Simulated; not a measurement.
## CdS (Greenockite, P6_3mc): top mode with the field, highest of q along x, y and z against volume, fitted and tested on a withheld row

The database entry behind the starting cell differs from later determinations by our own check (about 0.35 % long), so it need not match the best structure at ambient conditions.

System: CdS (Greenockite, P6_3mc), 2 S and 2 Cd in the cell. From the study “Phonons of CdS (Greenockite, P6_3mc) against volume”.

Method: DFT LDA, scalar-relativistic, plane waves, PAW; PAW set soft_1. Settings shared by all rows: cutoff 420 eV. With the field response the log warns that the k mesh is coarse for the force constants too, so the frequencies are to be taken as unconverged. These are harmonic frequencies at zero temperature: anharmonic shifts, linewidths and thermal expansion are left out. The PAW files were made for PBE; the program adapts parts of them to the functional of the run, but their partial waves stay those of PBE, an approximation that was not tested in this session. Only the zone centre was solved, so an instability at another wavevector cannot show here.

Each row is one cell with its response, relaxed at fixed volume as far as symmetry leaves anything free; energies are extrapolated to zero smearing, and E0 is that at rest; the axis is the Cartesian z axis of the cell; shape and atoms are relaxed in each cell where symmetry leaves them free.

The table, with one value held back:

```csv
volume (Å³/atom),"top mode with the field, highest of q along x, y and z (cm⁻¹)"
21.469,358.69
21.946,347.11
22.423,336.21
22.9,325.89
23.377,316.10
23.616,311.36
23.854,306.79
24.331,?
24.808,289.54
25.286,281.40
```

**Question.** What top mode with the field, highest of q along x, y and z should the row at volume = 24.331 Å³/atom hold? Fit a suitable law to the other rows.

**Law.** A mode with a constant Grüneisen parameter γ obeys ln ω = const − γ ln V, a straight line in u = ln(V/23.616). In symbols, ln ω = c0 + c1 u, with top mode with the field, highest of q along x, y and z in cm⁻¹.

**Fit.** Least squares on 9 rows: the means are -0.0148729 for u and 5.76308 for ln ω; the sums about the means are Sxx = 0.0234049 and Sxy = -0.0346727. So c1 = Sxy/Sxx = -1.4814 and c0 = 5.76308 − c1 × (-0.0148729) = 5.741.

```csv
volume (Å³/atom),u,ln ω,computed,fit,computed − fit
21.469,-0.095314,5.8825,358.69,358.597,0.093
21.946,-0.07334,5.8496,347.11,347.111,-0.001
22.423,-0.051837,5.8177,336.21,336.229,-0.019
22.9,-0.030788,5.7866,325.89,325.906,-0.016
23.377,-0.010172,5.7561,316.10,316.103,-0.003
23.616,0,5.7409,311.36,311.376,-0.016
23.854,0.010027,5.7262,306.79,306.785,0.005
24.808,0.049242,5.6683,289.54,289.470,0.070
25.286,0.068326,5.6398,281.40,281.401,-0.001
```

The slope gives γ = −c1 = 1.48: the frequency falls as the cell expands.

**Prediction.** At volume = 24.331 Å³/atom, u = 0.029827, the fit gives ln ω = 5.6968, so the law predicts 297.917 cm⁻¹. The computed value is 297.91 cm⁻¹, within one unit of its last digit of the prediction. The row lies between fitted rows, so this is an interpolation.

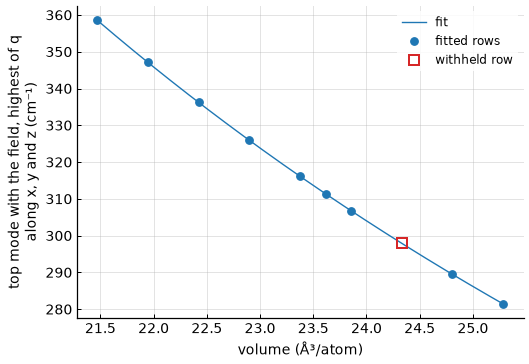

The rows, the fitted law and the withheld row.

Wall times in the study that this comes from, which may hold more runs than are used here (LDA, CdS, 4 atoms, cutoff 420 eV), all on 4 threads of Intel Xeon 6975P-C (Granite Rapids), shared host:

| run | k-mesh | runs | wall time |
| --- | --- | --- | --- |
| cell relaxation | 9×9×4 | 1 | 5.4 s |
| cell relaxation | 15×15×8 | 10 | 8.6 to 21 s each |
| DFPT phonons and Raman tensors | 15×15×8 | 1 | 9.5 min |
| DFPT phonons | 15×15×8 | 9 | 2.9 to 3.7 min each |

[Logs are printed without paths, hosts, clocks, repeated set-up lines and the standing remarks that a program may print on its own settings, such as how far it seeks lower states.]

[Hosts, paths, dates, database ids (printed as entryN), source tags and the programs' standing remarks are cut or masked in the printed files.]
